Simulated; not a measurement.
# C3H4O: a spread of methods and bases

How do the results and run time of C3H4O respond when the settings are drawn wide?

The runs use an electronic-structure code, Gaussian basis; the settings change from run to run.

## 1. The relaxed structure

An earlier PBE0-D4 in a triple-zeta def2 set relaxation fixed the geometry.

8 atoms, charge 0, spin multiplicity 1.

Atoms are counted from 1 here; the program's logs count them from 0.

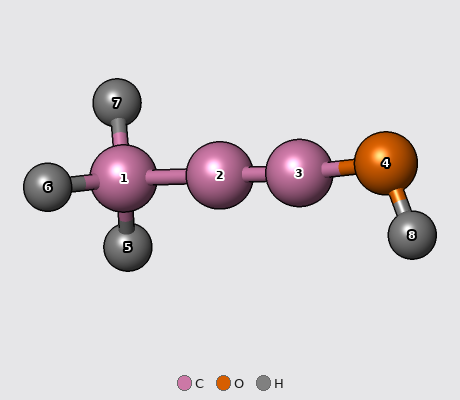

The geometry (carbon pink, oxygen orange, hydrogen grey); atoms are numbered from 1 in the order of the file.

## 2. PBE/STO-3G

This run has charge +1, multiplicity 2, relativity set to none, the search for lower states set to off.

Contents of in.yaml:

```yaml
crystal:
  periodic: [false, false, false]
  atoms:
    - {symbol: C, position_ang: [-0.382641, 1.237875, -0.526528]}
    - {symbol: C, position_ang: [0.109404, -0.014151, 0.022358]}
    - {symbol: C, position_ang: [0.513803, -1.048747, 0.473621]}
    - {symbol: O, position_ang: [1.032753, -2.141145, 0.972737]}
    - {symbol: H, position_ang: [-1.122151, 1.061278, -1.311810]}
    - {symbol: H, position_ang: [-0.850415, 1.858817, 0.241830]}
    - {symbol: H, position_ang: [0.434568, 1.813680, -0.968369]}
    - {symbol: H, position_ang: [0.356879, -2.824707, 1.040362]}
basis:
  gaussian: {orbitals: STO-3G}
total_charge: 1
magnetization: {spin_polarized: true, initial_magnetization: 1}
hamiltonian: {xc: {name: PBE}, pseudopotentials: {relativity: none}}
scf: {lower_state_search: off}
output: {forces: true}
```

Run with:

```
$ dft run in.yaml --threads 2 --pin off --events-out ev --progress --plain --max-ram 4352MiB
```

Output, shortened:

```text
Functional definition: PBE
  name "PBE"
  cite "Perdew, Burke & Ernzerhof, Phys. Rev. Lett. 77, 3865 (1996) doi:10.1103/PhysRevLett.77.3865"
  parent pbe
[...]
335 factors; integrals over basis functions are off by at most 2.7e-5 eV
[...]
mean field -5139.60832633 eV, -188.8771222411 hartree, gradient 8.6e-6 eV, S^2 0.752006; 0 other end points of the search recorded, 0 dependent functions left out
[...]
reference -5139.60834845 eV, -188.8771230538 hartree; 15, 14 occupied and 9, 10 virtual orbitals, 335 factors
Total energy: -5139.60834845 eV, -188.8771230538 hartree
Atom 0 at    -0.382641     1.237875    -0.526528 Å, force     0.490594    -0.340039    -0.521657 eV/Å
Atom 1 at     0.109404    -0.014151     0.022358 Å, force    -2.384055     6.283791    -2.593288 eV/Å
Atom 2 at     0.513803    -1.048747     0.473621 Å, force     1.789751    -5.653613     2.368569 eV/Å
Atom 3 at     1.032753    -2.141145     0.972737 Å, force     4.057411     2.410020     0.174061 eV/Å
Atom 4 at    -1.122151     1.061278    -1.311810 Å, force    -0.855900    -0.298018    -0.541973 eV/Å
Atom 5 at    -0.850415     1.858817     0.241830 Å, force    -0.534745     0.552213     0.957406 eV/Å
Atom 6 at     0.434568     1.813680    -0.968369 Å, force     0.827448     0.514071    -0.192116 eV/Å
Atom 7 at     0.356879    -2.824707     1.040362 Å, force    -3.390504    -3.468424     0.348999 eV/Å
Dipole moment:    -0.271357    -0.298688     0.050657 e Å
Checks for a lower state left out: stability, starts, cluster_reference, orbital_swaps, neighbouring_geometries, increment
```

It took 0.4 s on 2 threads of Intel Xeon Platinum 8488C, shared host.

Largest force 7.204 eV/Å, ⟨S²⟩ 0.752.

## 3. wB97M-V/6-31G*

This run has unrestricted orbitals, density fitting with def2-universal-jkfit.

Edit in.yaml of step 2 so:

```diff
@@ -12,7 +12,5 @@
 basis:
-  gaussian: {orbitals: STO-3G}
-total_charge: 1
-magnetization: {spin_polarized: true, initial_magnetization: 1}
-hamiltonian: {xc: {name: PBE}, pseudopotentials: {relativity: none}}
-scf: {lower_state_search: off}
+  gaussian: {orbitals: "6-31G*", fitting: {mean_field: def2-universal-jkfit}}
+magnetization: {spin_polarized: true, initial_magnetization: 0}
+hamiltonian: {xc: {name: wB97M-V}}
 output: {forces: true}
```

The command is unchanged.

Output, shortened:

```text
Functional definition: wB97M-V
  name "wB97M-V"
  cite "Mardirossian & Head-Gordon, J. Chem. Phys. 144, 214110 (2016) doi:10.1063/1.4952647"
  cite "Becke, J. Chem. Phys. 107, 8554 (1997) doi:10.1063/1.475007"
  cite "Vydrov & Van Voorhis, J. Chem. Phys. 133, 244103 (2010) doi:10.1063/1.3521275"
  # Of w^i u^j: cxij and so on, Table III.
[...]
  gx(w, u) = 1 - cx + cx01*u + cx10*w
  gss(w, u) = css00 + css04*u^4 + css10*w + css20*w^2 + css43*w^4*u^3
  gos(w, u) = cos00 + cos10*w + (cos20 + cos21*u)*w^2 + (cos60 + cos61*u)*w^6
[...]
      + integral(e_c_pw_mod_opposite_spin*gos(b97_w_opposite, b97_u_opposite)) + vv10(b, c)
374 factors; integrals over basis functions are off by at most 8.2e-2 eV
374 factors; integrals over basis functions are off by at most 3.7e-7 eV
[...]
mean field -5218.42458699 eV, -191.7735663966 hartree, gradient 2.1e-5 eV, S^2 0.000000; 0 other end points of the search recorded, 0 dependent functions left out
[...]
reference -5218.42461209 eV, -191.7735673191 hartree; 15, 15 occupied and 53, 53 virtual orbitals, 374 factors
Total energy: -5218.42461209 eV, -191.7735673191 hartree
Atom 0 at    -0.382641     1.237875    -0.526528 Å, force    -0.118731     0.284148    -0.127062 eV/Å
Atom 1 at     0.109404    -0.014151     0.022358 Å, force    -0.031785     0.103341    -0.043205 eV/Å
Atom 2 at     0.513803    -1.048747     0.473621 Å, force    -0.128574     0.147396    -0.081117 eV/Å
Atom 3 at     1.032753    -2.141145     0.972737 Å, force     0.571716    -0.463620     0.296954 eV/Å
Atom 4 at    -1.122151     1.061278    -1.311810 Å, force    -0.052894     0.006378    -0.053729 eV/Å
Atom 5 at    -0.850415     1.858817     0.241830 Å, force    -0.037332     0.056068     0.037457 eV/Å
Atom 6 at     0.434568     1.813680    -0.968369 Å, force     0.041083     0.051341    -0.033084 eV/Å
Atom 7 at     0.356879    -2.824707     1.040362 Å, force    -0.243483    -0.185052     0.003785 eV/Å
Dipole moment:    -0.304335    -0.149578    -0.027597 e Å
```

Run time: 2.7 s. Hardware: 2 threads of Intel Xeon Platinum 8488C, shared host; peak memory 0.27 GiB.

Largest force 0.794 eV/Å, dipole 1.63 D, ⟨S²⟩ 0.000.

## 4. B97M-V/aug-cc-pVTZ

This run has density fitting with def2-universal-jkfit, a grid of angular degree 11.

Edit in.yaml of step 3 so:

```diff
@@ -12,5 +12,4 @@
 basis:
-  gaussian: {orbitals: "6-31G*", fitting: {mean_field: def2-universal-jkfit}}
-magnetization: {spin_polarized: true, initial_magnetization: 0}
-hamiltonian: {xc: {name: wB97M-V}}
+  gaussian: {orbitals: aug-cc-pVTZ, fitting: {mean_field: def2-universal-jkfit}, final_grid: {core_spheres: 5, valence_spheres: 4, degree: 11}}
+hamiltonian: {xc: {name: B97M-V}}
 output: {forces: true}
```

Same command.

Output, shortened:

```text
Functional definition: B97M-V
  name "B97M-V"
  cite "Mardirossian & Head-Gordon, J. Chem. Phys. 142, 074111 (2015) doi:10.1063/1.4907719"
  cite "Becke, J. Chem. Phys. 107, 8554 (1997) doi:10.1063/1.475007"
  cite "Vydrov & Van Voorhis, J. Chem. Phys. 133, 244103 (2010) doi:10.1063/1.3521275"
  # Of w^i u^j: cxij and so on, Table III.
[...]
  gx(w, u) = cx00 + cx01*u + cx02*u^2 + (cx10 + cx11*u)*w
  gss(w, u) = css00 + css02*u^2 + css10*w + (css32*w^3 + css42*w^4)*u^2
  gos(w, u) = cos00 + cos01*u + cos03*u^3 + cos10*w + cos32*w^3*u^2
[...]
      + integral(e_c_pw_mod_opposite_spin*gos(b97_w_opposite, b97_u_opposite)) + vv10(b, c)
374 factors; integrals over basis functions are off by at most 9.1e-1 eV
[...]
mean field -5222.24550368 eV, -191.9139824950 hartree, gradient 5.0e-5 eV, S^2 0.000000; 0 other end points of the search recorded, 0 dependent functions left out
[...]
reference -5222.24558865 eV, -191.9139856177 hartree; 15, 15 occupied and 261, 261 virtual orbitals, 374 factors
Total energy: -5222.24558865 eV, -191.9139856177 hartree
Atom 0 at    -0.382641     1.237875    -0.526528 Å, force     0.214594     0.056120    -0.336313 eV/Å
Atom 1 at     0.109404    -0.014151     0.022358 Å, force     0.047938    -0.057617     0.053296 eV/Å
Atom 2 at     0.513803    -1.048747     0.473621 Å, force    -0.059083     0.117220    -0.057987 eV/Å
Atom 3 at     1.032753    -2.141145     0.972737 Å, force    -0.091925     0.043846    -0.113031 eV/Å
Atom 4 at    -1.122151     1.061278    -1.311810 Å, force     0.089496     0.144264     0.234011 eV/Å
Atom 5 at    -0.850415     1.858817     0.241830 Å, force    -0.047164    -0.192179    -0.058806 eV/Å
Atom 6 at     0.434568     1.813680    -0.968369 Å, force    -0.202237    -0.152215     0.169029 eV/Å
Atom 7 at     0.356879    -2.824707     1.040362 Å, force     0.048381     0.040560     0.109802 eV/Å
Dipole moment:    -0.261266    -0.133156    -0.023675 e Å
```

It took 4 s on 2 threads of Intel Xeon Platinum 8488C, shared host; peak memory 0.37 GiB.

Largest force 0.403 eV/Å, dipole 1.41 D.

## 5. wPBEh/pcseg-2

Options: multiplicity 3.

Edit in.yaml of step 4 so:

```diff
@@ -12,4 +12,5 @@
 basis:
-  gaussian: {orbitals: aug-cc-pVTZ, fitting: {mean_field: def2-universal-jkfit}, final_grid: {core_spheres: 5, valence_spheres: 4, degree: 11}}
-hamiltonian: {xc: {name: B97M-V}}
+  gaussian: {orbitals: pcseg-2}
+magnetization: {spin_polarized: true, initial_magnetization: 2}
+hamiltonian: {xc: {name: wPBEh}}
 output: {forces: true}
```

Same command.

Output:

```text
Functional definition: wPBEh
  name "wPBEh"
  cite "Heyd, Scuseria & Ernzerhof, J. Chem. Phys. 118, 8207 (2003) doi:10.1063/1.1564060"
  cite "Krukau, Vydrov, Izmaylov & Scuseria, J. Chem. Phys. 125, 224106 (2006) doi:10.1063/1.2404663"
  cite "Heyd & Scuseria, J. Chem. Phys. 120, 7274 (2004) doi:10.1063/1.1668634"
  cite "Ernzerhof & Perdew, J. Chem. Phys. 109, 3313 (1998) doi:10.1063/1.476928"
  cite "Perdew, Burke & Ernzerhof, Phys. Rev. Lett. 77, 3865 (1996) doi:10.1103/PhysRevLett.77.3865"
  parent pbe
  parameter a = 0.25
  parameter omega = 0.11/bohr
  exchange = wpbe_x - a*pbe_x_sr(omega) + a*exact_x_sr(omega)
  correlation = pbe_c
842 factors; their error is unknown
70 factors; integrals over basis functions are off by at most 9.3e-7 eV
mean field evaluation 1: about -5202.8960 eV, gradient 4.1e1 eV
mean field evaluation 2: about -5193.2580 eV, gradient 5.6e1 eV
mean field evaluation 4: about -5211.0150 eV, gradient 1.3e1 eV
mean field evaluation 8: about -5211.8753 eV, gradient 4.1e-1 eV
mean field evaluation 16: about -5211.8797 eV, gradient 4.2e-3 eV
mean field evaluation 32: about -5211.8797 eV, gradient 1.7e-5 eV
mean field evaluation 64: about -5211.2516 eV, gradient 1.8e0 eV
a density is far from that of the atoms, so the factors are made again for it
1097 factors; integrals over basis functions are off by at most 8.1e-4 eV
74 factors; integrals over basis functions are off by at most 9.1e-7 eV
mean field -5211.87983262 eV, -191.5330511096 hartree, gradient 4.4e-6 eV, S^2 2.006257; 0 other end points of the search recorded, 0 dependent functions left out
the calculation of the forces begins
reference -5211.87988964 eV, -191.5330532053 hartree; 16, 14 occupied and 160, 162 virtual orbitals, 1097 factors
Total energy: -5211.87988964 eV, -191.5330532053 hartree
Atom 0 at    -0.382641     1.237875    -0.526528 Å, force     0.340797    -0.558104    -0.242329 eV/Å
Atom 1 at     0.109404    -0.014151     0.022358 Å, force    -2.245919     3.928405    -1.707236 eV/Å
Atom 2 at     0.513803    -1.048747     0.473621 Å, force     3.619989    -5.032376     2.536325 eV/Å
Atom 3 at     1.032753    -2.141145     0.972737 Å, force     1.262048     5.163461    -1.421082 eV/Å
Atom 4 at    -1.122151     1.061278    -1.311810 Å, force    -0.075207    -0.087377     0.185685 eV/Å
Atom 5 at    -0.850415     1.858817     0.241830 Å, force    -0.015110    -0.158921     0.140455 eV/Å
Atom 6 at     0.434568     1.813680    -0.968369 Å, force     0.099265    -0.006456     0.128058 eV/Å
Atom 7 at     0.356879    -2.824707     1.040362 Å, force    -2.985863    -3.248632     0.380124 eV/Å
Dipole moment:    -0.130441     1.282318    -0.455678 e Å
```

It took 13 s on 2 threads of Intel Xeon Platinum 8488C, shared host; peak memory 0.45 GiB.

Largest force 6.698 eV/Å, dipole 6.57 D, ⟨S²⟩ 2.006.

[end of part 1 of 2]
